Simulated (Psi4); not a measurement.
# C5H6 (cyclopentadiene) at SVWN5/6-31G(d) (spherical functions)

Aim: the vertical singlet–triplet gap of C5H6 (cyclopentadiene) at SVWN5/6-31G* (spherical functions), from 2 runs. 

The results are computed with Psi4 1.11.

**Experimental background.**

NIST CCCBDB quotes, for the gas: dipole moment 0.42 D.

The runs below are set against these values where they give the same quantity.

## (1) The system as given

C5H6 has 11 atoms, charge 0, and is taken as a singlet. As SMILES, `C1=CCC=C1`. The coordinates come from a PBE0-D4/def2-TZVP relaxation.

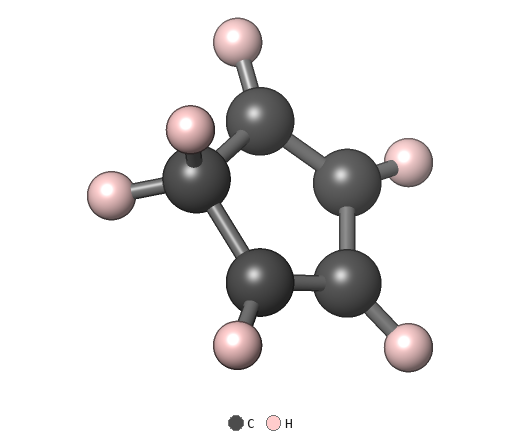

The structure, seen from a chosen angle (carbon dark grey, hydrogen pink).

## (2) A single-point energy at SVWN5/6-31G(d) (spherical functions)

The input, calc.dat:

```
memory 1.6 GB

molecule m {
  0 1
  C
  C 1 1.342102
  C 2 1.492525 1 109.07133
  C 3 1.492526 2 103.42467 1 0.03115
  C 4 1.342102 3 109.07015 2 -0.01613
  H 1 1.082399 2 126.12314 3 179.96543
  H 2 1.08126 1 126.81231 6 -0.01179
  H 3 1.097976 2 111.96016 7 59.28818
  H 3 1.098072 8 105.79836 2 122.18419
  H 4 1.081241 5 126.81204 1 179.97972
  H 5 1.082452 4 126.12143 10 0.0085
  units angstrom
  symmetry c1
  no_reorient
  no_com
}

set globals {
  basis 6-31G*
  puream true
  e_convergence 1e-09
  d_convergence 1e-08
  scf_type pk
  dft_radial_points 99
  dft_spherical_points 590
}

e_tot, wfn = energy('scf', dft_functional={"name": "SVWN5", "x_functionals": {"LDA_X": {}}, "c_functionals": {"LDA_C_VWN": {}}}, return_wfn=True)
oeprop(wfn, 'MULLIKEN_CHARGES', 'MAYER_INDICES', 'WIBERG_LOWDIN_INDICES')
print_variables()
```

Run with:

```console
psi4 calc.dat calc.out -n 1
```

calc.out:

```text
[...]
  Running in c1 symmetry.
[...]
  Nuclear repulsion =  157.413910883216829
[...]
  Multiplicity = 1
[...]
  Nalpha       = 18
  Nbeta        = 18
[...]
    Number of basis functions: 82
[...]
   @RKS iter   1:  -191.77419356964256    2.25968e-01   1.12747e-02 ADIIS/DIIS
[...]
   @RKS iter  12:  -192.27497146119907   -6.70752e-12   3.20651e-09 DIIS
[...]
    Orbital Energies [Eh]
    ---------------------
    Doubly Occupied:
       1A     -9.774228     2A     -9.765460     3A     -9.765451
       4A     -9.765019     5A     -9.765010     6A     -0.771646
       7A     -0.627198     8A     -0.623796     9A     -0.485695
      10A     -0.466335    11A     -0.458788    12A     -0.388708
      13A     -0.342028    14A     -0.323989    15A     -0.311942
      16A     -0.309153    17A     -0.263042    18A     -0.187309
[...]
  @RKS Final Energy:  -192.27497146119907
   => Energetics <=
    Nuclear Repulsion Energy =            157.4139108832168290
    One-Electron Energy =                -571.7540112193984214
    Two-Electron Energy =                 249.5954790062043003
    DFT Exchange-Correlation Energy =     -27.5303501312217804
    Empirical Dispersion Energy =           0.0000000000000000
    VV10 Nonlocal Energy =                  0.0000000000000000
    Total Energy =                       -192.2749714611990726
[...]
 Multipole Moments:
 ------------------------------------------------------------------------------------
     Multipole            Electronic (a.u.)      Nuclear  (a.u.)        Total (a.u.)
 ------------------------------------------------------------------------------------
 L = 1.  Multiply by 2.5417464519 to convert [e a0] to [Debye]
 Dipole X            :          0.0003760           -0.0006390           -0.0002630
 Dipole Y            :          0.3311257           -0.4048860           -0.0737603
 Dipole Z            :         -0.9499816            1.1616506            0.2116690
 Magnitude           :                                                    0.2241527
[...]
  Mulliken Charges: (a.u.)
   Center  Symbol    Alpha    Beta     Spin     Total
       1     C     3.06441  3.06441  0.00000 -0.12883
       2     C     3.07495  3.07495  0.00000 -0.14991
       3     C     3.21432  3.21432  0.00000 -0.42864
       4     C     3.07495  3.07495  0.00000 -0.14990
       5     C     3.06442  3.06442  0.00000 -0.12884
       6     H     0.42826  0.42826  0.00000  0.14348
       7     H     0.42641  0.42641  0.00000  0.14718
       8     H     0.39879  0.39879  0.00000  0.20242
       9     H     0.39881  0.39881  0.00000  0.20238
      10     H     0.42641  0.42641  0.00000  0.14718
      11     H     0.42826  0.42826  0.00000  0.14347
[...]
```

It took 12 s on 1 thread of Intel Xeon Platinum 8488C (Sapphire Rapids), shared host; peak memory 0.67 GiB.

## (3) The triplet: energy and forces at USVWN5/6-31G(d) (spherical functions)

The input, c5h6.xyz:

```xyz
11
C5H6
C     -1.190900     0.435600    -0.253200
C     -0.728000     0.015400     0.934400
C      0.696000    -0.404800     0.781800
C      0.975900    -0.162000    -0.664000
C     -0.129400     0.325400    -1.248800
H     -2.189500     0.800700    -0.455900
H     -1.275300    -0.023600     1.866100
H      0.845500    -1.456900     1.058000
H      1.366100     0.173100     1.432000
H      1.927600    -0.357200    -1.138600
H     -0.232600     0.597500    -2.291400
```

The input, calc.py:

```python
import psi4

psi4.set_memory('1600 MB')
psi4.set_num_threads(1)
psi4.core.set_output_file('c5h6.out', False)

with open('c5h6.xyz') as f:
    atoms = ''.join(f.readlines()[2:])
geom = psi4.geometry('0 3\n' + atoms + 'symmetry c1\nno_reorient\nno_com')

psi4.set_options({
    'basis': '6-31G*',
    'reference': 'uks',
    'puream': True,
    'e_convergence': 1e-09,
    'd_convergence': 1e-08,
    'scf_type': 'pk',
    'dft_radial_points': 99,
    'dft_spherical_points': 590,
    'maxiter': 200,
})

e_tot, wfn = psi4.gradient('scf', dft_functional={"name": "SVWN5", "x_functionals": {"LDA_X": {}}, "c_functionals": {"LDA_C_VWN": {}}}, return_wfn=True)
psi4.oeprop(wfn, 'QUADRUPOLE', 'MAYER_INDICES', 'LOWDIN_CHARGES')
print('gradient / Eh bohr^-1')
print(e_tot.np.round(6))
print(f'energy = {wfn.energy():.10f} Eh')
```

Run with:

```console
python calc.py
```

c5h6.out, cut to the lines that bear on the results:

```text
[...]
  Running in c1 symmetry.
[...]
  Nuclear repulsion =  157.413912324004372
[...]
  Multiplicity = 3
[...]
  Nalpha       = 19
  Nbeta        = 17
[...]
    Number of basis functions: 82
[...]
   @UKS iter   1:  -191.66902085303150    3.31141e-01   1.10062e-02 ADIIS/DIIS
[...]
   @UKS iter  12:  -192.14810587149310   -2.27089e-11   7.71314e-09 DIIS
[...]
   @S^2 Observed:                2.002883197E+00
[...]
  @UKS Final Energy:  -192.14810587149310
   => Energetics <=
    Nuclear Repulsion Energy =            157.4139123240043716
    One-Electron Energy =                -571.4470414650761541
    Two-Electron Energy =                 249.4467799816314084
    DFT Exchange-Correlation Energy =     -27.5617567120527482
    Empirical Dispersion Energy =           0.0000000000000000
    VV10 Nonlocal Energy =                  0.0000000000000000
    Total Energy =                       -192.1481058714931009
[...]
  -Total Gradient:
     Atom            X                  Y                   Z
    ------   -----------------  -----------------  -----------------
       1       -0.011155146351    -0.025172379720     0.125120510923
       2       -0.037884766522     0.026540534727    -0.062766319694
       3       -0.006305896737     0.003522357440    -0.007117686804
       4       -0.057156732564     0.028540241348    -0.044685483339
       5        0.122039952211    -0.039005121807     0.000242415238
       6        0.007556923927    -0.003294224794     0.003814592810
       7        0.003761748527     0.000638584555    -0.008042571823
       8       -0.005276423697     0.012640776862    -0.007021595880
       9       -0.010424044269    -0.003483607758    -0.010725795126
      10       -0.008138237585     0.001881794099     0.003115893947
      11        0.002983060852    -0.002809198456     0.008066504657
[...]
```

On the terminal:

```text
gradient / Eh bohr^-1
[[-0.011155 -0.025172  0.125121]
 [-0.037885  0.026541 -0.062766]
 [-0.006306  0.003522 -0.007118]
 [-0.057157  0.02854  -0.044685]
 [ 0.12204  -0.039005  0.000242]
 [ 0.007557 -0.003294  0.003815]
 [ 0.003762  0.000639 -0.008043]
 [-0.005276  0.012641 -0.007022]
 [-0.010424 -0.003484 -0.010726]
 [-0.008138  0.001882  0.003116]
 [ 0.002983 -0.002809  0.008067]]
energy = -192.1481058715 Eh
```

Wall time 24 s (1 thread of Intel Xeon Platinum 8488C (Sapphire Rapids), shared host); peak memory 0.67 GiB.

## (4) Summary of results

At SVWN5/6-31G* (spherical functions):

| quantity | value |
| --- | --- |
| singlet: total energy | -192.27497 Eh |
| singlet: dipole moment | 0.57 D |
| singlet: HOMO energy | -5.10 eV |
| singlet: LUMO energy | -1.15 eV |
| singlet: HOMO–LUMO gap | 3.95 eV |
| triplet: total energy | -192.14811 Eh |
| triplet: dipole moment | 0.04 D |
| triplet: HOMO energy (highest over α and β) | -1.79 eV |
| triplet: ⟨S²⟩ | 2.003 |
| triplet: largest force on an atom | 6.588 eV/Å |
| vertical energy of the triplet above the singlet | 3.452 eV |

What this shows: At this shape the triplet lies 3.45 eV (80 kcal/mol) above the singlet. Mulliken charges (singlet) run from -0.43 on C3 to +0.20 on H8; they depend strongly on the basis. At SVWN5/6-31G*: Experiment gives 0.42 D for the dipole moment (NIST CCCBDB), so the computed value is 0.15 D (36 %) too high.
